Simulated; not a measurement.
# WS₂: single-point calculation

WS₂ (6 atoms in the cell), computed with DFT PBEsol, scalar-relativistic, plane waves, PAW, no spin polarisation.

The structure derives from an entry of the Crystallography Open Database. It belongs to a series of runs on one base structure; here: all S atoms moved 0.3 A in one direction. Figures and captions count atoms from 1; the log counts them from 0 in places.

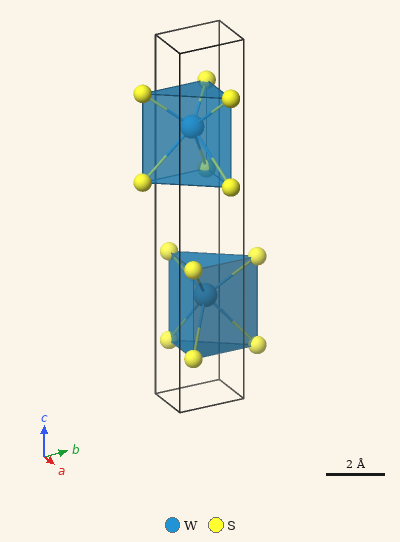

Fig. 1: The input geometry (polyhedral view of the cell of the calculation, seen slightly off an axis; polyhedra are completed across the faces of the cell). An atom can appear more than once, as a periodic image.

### Results in brief

| quantity | value |
| --- | --- |
| outcome | converged |
| space group (tolerance 0.01 Å) | Cc (9) |
| electrons treated | 52 |
| free energy | −24055.3045 eV |
| Fermi energy | 11.689 eV |
| gap on the k-point mesh | none (metallic) |
| pressure | 8.52 GPa |
| largest force (length of the vector) | 9.034 eV/Å |
| hardware | 2 threads of AMD EPYC (Zen 3), 64 GiB of memory available, shared host |
| wall time | 18 s (CPU time 36 s) |
| peak memory | 0.67 GiB |

Spin–orbit coupling is left out, which matters for W.

### The input
```yaml
crystal:
  lattice:
    - [3.1461313721, 0.0, 0.0]
    - [-1.5730656861, 2.7246296919, 0.0]
    - [0.0, 0.0, 12.6917303819]
  atoms:
    - { symbol: W, position: [0.3240203853, 0.6582763682, 0.2656035245] }
    - { symbol: W, position: [0.6573537186, 0.3249430349, 0.7656035245] }
    - { symbol: S, position: [0.3379898074, 0.6708618159, 0.618687344] }
    - { symbol: S, position: [0.6713231407, 0.3375284826, 0.118687344] }
    - { symbol: S, position: [0.3379898074, 0.6708618159, 0.8657091316] }
    - { symbol: S, position: [0.6713231407, 0.3375284826, 0.3657091316] }
basis:
  ecutwfc: 420
kpoints:
  mp_grid: { grid: [12, 12, 2] }
hamiltonian:
  xc: pbesol
scf:
  occupations: { method: gaussian, width: 0.05 }
output:
  forces: true
  stress: true
  eigenvalues: true
```

Launched with:
```bash
dft run input.yaml --threads 2 --pin off --max-ram 5120MiB --backend cpu --events-out ev --progress --plain --runs-dir out
```

### Log
```
Engine: dft, x86_64-unknown-linux-gnu
Pseudopotentials: kind: paw
Pseudopotential: W, paw, valence charge 14, recommended cutoff 420 eV (normal), W.paw
Pseudopotential: S, paw, valence charge 6, recommended cutoff 420 eV (normal), S.paw
Functional definition: PBEsol
  exchange = pbesol_x
  correlation = pbesol_c
Crystal: 6 atoms, lattice volume = 108.794 Å³
Basis set: ecut = 420 eV, 2107 PW (Γ), exchange–correlation on 48×48×180 points (8 copies of the dense FFT grid, shifted against one another)
Bands: 32, of which v1, the nominal top of the filled ones, is band 26 counted from 1 (25 counted from 0)
Symmetry: 1 space group operations
Space group: P1 (ITA 1), of the structure as read, at distance tolerance 4.8e-5 Å
k-points: 148 of 288 (time reversal used)
Non-local potential: W, projectors of the file, l = 0: 3, l = 1: 2, l = 2: 2, l = 3: 1
Non-local potential: S, projectors of the file, l = 0: 2, l = 1: 2, l = 2: 2
PAW form: soft (Blöchl's): semilocal exchange-correlation on the pseudo side does not see the compensation charge
PAW frozen core: W, regenerated for the run's functional, and the local potential with it (the file was generated under x = pbe(κ = 0.804, μ = 0.2195149727645171), c = pbe(β = 0.06672455060314922))
PAW frozen core: S, regenerated for the run's functional, and the local potential with it (the file was generated under x = pbe(κ = 0.804, μ = 0.2195149727645171), c = pbe(β = 0.06672455060314922))
PAW one-centre angular grid: W, 590 points (default); XC on 64 Gauss nodes
PAW one-centre angular grid: S, 110 points (default); XC on 64 Gauss nodes
Initial density: superposition of atomic densities (neutral atoms: chi_scale 0, normalization atom), corrected by the library's trained network
Initial wavefunctions: pseudopotential atomic-orbital guess
Functional: x = pbesol(κ = 0.804, μ = 0.12345679012345678), c = pbesol(β = 0.046)
SCF iter   1: F=—  HF=-24055.318865 eV  |F-HF|=—  |Δ(HF+E_count)|=         —  Δρ=8.12e-3  dr2=1.13e-1  ethr=1.77e-3  ⟨swp⟩=6.3  Hψ=22319  notcnv=0
preconditioner: auto → LDOS  [insulator: Δε(μ)=0.145 eV  Ē_g=8.286 eV  σ=0.050 eV  W_gap=0.51  n_scr=26 (ndim 8)  ℏωp=21.4 eV  f_vac=0.024  D(μ)=0.60/eV (n_scr^D=4)  ε∞_Penn≈7.6  β→1.0]
SCF iter   2: F=—  HF=-24055.384107 eV  |F-HF|=—  |Δ(HF+E_count)|=   6.52e-2  Δρ=1.23e-2  dr2=5.44e-1  ethr=2.17e-4  ⟨swp⟩=3.0  Hψ=9525  notcnv=0  defer=265  recentre
SCF iter   3: F=—  HF=-24055.304772 eV  |F-HF|=—  |Δ(HF+E_count)|=   7.93e-2  Δρ=3.22e-3  dr2=1.85e-2  ethr=2.17e-4  ⟨swp⟩=3.0  Hψ=8068  notcnv=0  defer=265
SCF iter   4: F=—  HF=-24055.304478 eV  |F-HF|=—  |Δ(HF+E_count)|=   2.94e-4  Δρ=4.95e-4  dr2=4.84e-4  ethr=3.55e-5  ⟨swp⟩=1.2  Hψ=5744  notcnv=0  defer=117
automatic band count: iteration 4 solves 31 bands in place of 32: the levels show a gap, and the empty bands left out lie too high to hold charge; the band table lists the bands solved (type scf.n_extra_bands for more)
SCF iter   5: F=—  HF=-24055.304460 eV  |F-HF|=—  |Δ(HF+E_count)|=   1.85e-5  Δρ=9.16e-5  dr2=1.02e-5  ethr=9.30e-7  ⟨swp⟩=2.0  Hψ=6538  notcnv=0  defer=117
SCF iter   6: F=—  HF=-24055.304460 eV  |F-HF|=—  |Δ(HF+E_count)|=   1.31e-7  Δρ=2.57e-5  dr2=1.96e-6  ethr=1.95e-8  ⟨swp⟩=2.0  Hψ=7972  notcnv=0  defer=117
SCF iter   7: F=—  HF=-24055.304460 eV  |F-HF|=—  |Δ(HF+E_count)|=   9.43e-8  Δρ=1.35e-5  dr2=9.35e-7  ethr=3.77e-9  ⟨swp⟩=2.0  Hψ=6584  notcnv=0  defer=117
SCF iter   8: F=-24055.304460 eV  HF=-24055.304460 eV  |F-HF|=3.82e-8  |Δ(HF+E_count)|=   2.62e-8  Δρ=5.40e-6  dr2=7.14e-8  ethr=1.92e-10  ⟨swp⟩=8.5  Hψ=19972  notcnv=0
SCF 1 converged in 8 iterations: F = -24055.304460 eV  dr2 = 7.14e-8
  greatest PAW one-centre occupation: 1.000 electrons in one spin orbital (limit 2), on the W atom at site 1 (counted from 0), in its partial waves of l = 0
SCF converged after 8 iterations
Free energy (F): -24055.304460 eV
Harris-Foulkes:  -24055.304460 eV  (|F-HF|=3.82e-8)
Internal energy: -24055.303639 eV  (E = F + TS)
E sigma→0 (E₀):  -24055.304050 eV
Entropy (-TS):   -0.000821 eV (-0.137 meV/atom)
Fermi energy:    11.688603 eV
--- Per-component energies (eV) ---
  E_band       = -400.035922
  E_kinetic    = 1341.135501
  E_local      = -3819.167500  (includes V_loc(G=0)·N_el)
  E_nonlocal   = 122.261005
  E_hartree    = 1531.643990
  E_xc         = -918.800724
  E_vxc        = -831.738026  (∫ρ·V_xc dr)
  E_paw        = -19209.993398  (= ΣΔE_a)
  E_vpaw       = -275.807164  (= ΣTr[D̂ρ^β])
  E_aug_tail   = -0.000111  (compensation charges beyond the density's cutoff)
  E_ewald      = -3103.073784
  E_core_change = 0.691382  (= ΣΔE_core)
  E_smearing   = -0.000821  (= −TS)
  E_closure    = -0.000000  (closes the sum)
  Σ components = -24055.304460   (vs F -24055.304460, Δ=0.00e0)
--- Forces (eV/Å), atoms counted from 1 ---
  atom   1  W      0.65581155     0.88890398    -8.96651952
  atom   2  W      0.60832040     0.90590112    -8.96572018
  atom   3  S     -0.12550727    -0.17064554     3.06748408
  atom   4  S     -0.11701483    -0.17368582     3.06748387
  atom   5  S     -0.48291612    -0.73522209     5.89812104
  atom   6  S     -0.53869851    -0.71525819     5.89898639
  max |Σ_I F_I| component: 1.64e-4 eV/Å
--- Stress (GPa, compression-positive) ---
       10.420019      -0.007765      -1.244393
       -0.007765      10.414322      -1.766778
       -1.244393      -1.766778       4.729477
  P = ⅓ Tr σ = 8.5213 GPa (85.213 kbar)
--- Band table (eV; the first three rows and the last of 148) ---
  k-point 0: bands = ["-63.2347", "-63.2345", "-27.6063", "-27.6063", "-27.4249", "-27.4245", "-27.3972", "-27.3971", "-4.5889", "-4.4755", "-2.6268", "-2.3718", "3.5672", "4.2750", "6.5864", "6.5869", "6.6102", "6.6108", "7.3315", "8.4248", "9.4619", "9.4634", "9.7235", "9.7248", "11.5698", "11.8169", "12.7394", "12.7416", "12.8535", "12.8541", "14.7216"]
  k-point 1: bands = ["-63.2347", "-63.2345", "-27.6063", "-27.6063", "-27.4249", "-27.4245", "-27.3972", "-27.3971", "-4.5350", "-4.5349", "-2.4985", "-2.4984", "3.8886", "3.8887", "6.5865", "6.5870", "6.6103", "6.6108", "7.8893", "7.8894", "9.4627", "9.4641", "9.7226", "9.7237", "11.7153", "11.7154", "12.7472", "12.7479", "12.8466", "12.8472", "14.7278"]
  k-point 2: bands = ["-63.2333", "-63.2331", "-27.6020", "-27.6019", "-27.4515", "-27.4353", "-27.4201", "-27.4048", "-4.4739", "-4.3626", "-2.5650", "-2.3206", "3.7038", "4.4115", "6.2581", "6.3302", "6.6431", "6.6778", "7.3976", "8.4178", "9.2999", "9.3735", "9.5387", "9.5955", "11.4798", "11.5446", "12.4814", "12.6753", "12.7716", "12.8501", "14.6181"]
  k-point 147: bands = ["-63.2137", "-63.2136", "-27.8214", "-27.8182", "-27.5360", "-27.5356", "-27.5014", "-27.4997", "-2.7343", "-2.7326", "-1.2334", "-1.2317", "3.6085", "3.6100", "5.4847", "5.4879", "6.0833", "6.0931", "6.6004", "6.6173", "8.3269", "8.3370", "9.7330", "9.7398", "9.9913", "10.0048", "13.3013", "13.3079", "13.3827", "13.3942", "14.1690"]
```

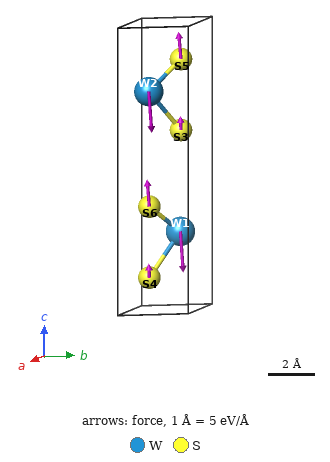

Fig. 2: Forces on the atoms as pink arrows (ball-and-stick view of the cell of the calculation, seen slightly off an axis; atoms are numbered from 1 in the order of the input). The largest act on W1, W2 (9.03 eV/Å); S6 (5.97 eV/Å); S5 (5.96 eV/Å); S3, S4 (3.07 eV/Å). The geometry is not a stationary point of this energy.
